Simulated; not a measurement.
# CaPd: vibrational heat capacity

CaPd, cubic, space group Pm3̄m (No. 221), with a = 3.468 Å. The phonons behind the curve were computed with PBEsol from force constants that density-functional perturbation theory gave on 4 × 4 × 4 wavevectors (a plane-wave cutoff of 420 eV and 12 × 12 × 12 k-points), at the computed lattice constants.

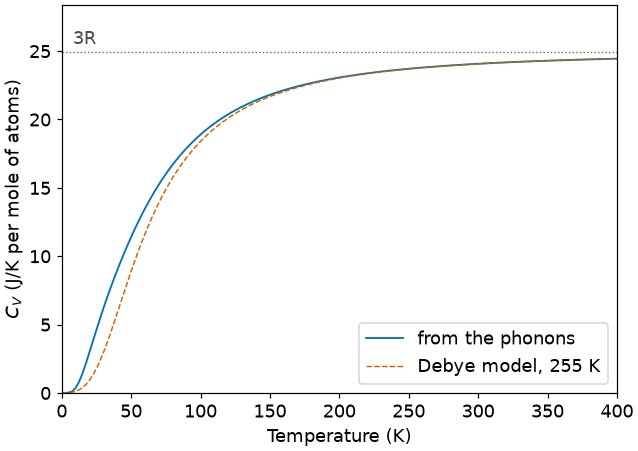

At 300 K the heat capacity is 24.1 J/K per mole of atoms, 97 % of the classical 3R = 24.9. It passes half of the classical value at 55 K. The highest phonon frequency is 237 cm⁻¹, which corresponds to 341 K: far below that temperature the stiffest modes are hardly excited. The dashed line is a Debye model with 255 K, taken from the second moment of the spectrum. It departs most near 32 K, where it is 3.3 J/K lower than the sum over the computed modes. All of this is harmonic, at constant volume.

Whether CaPd takes this structure at room conditions isn't tested here.

Measured cost: 4.5 min on 4 threads of Arm Neoverse V2, shared host (DFPT phonons, PBEsol, CaPd, 2 atoms, k-mesh 12×12×12, cutoff 420 eV, q-mesh 4×4×4).
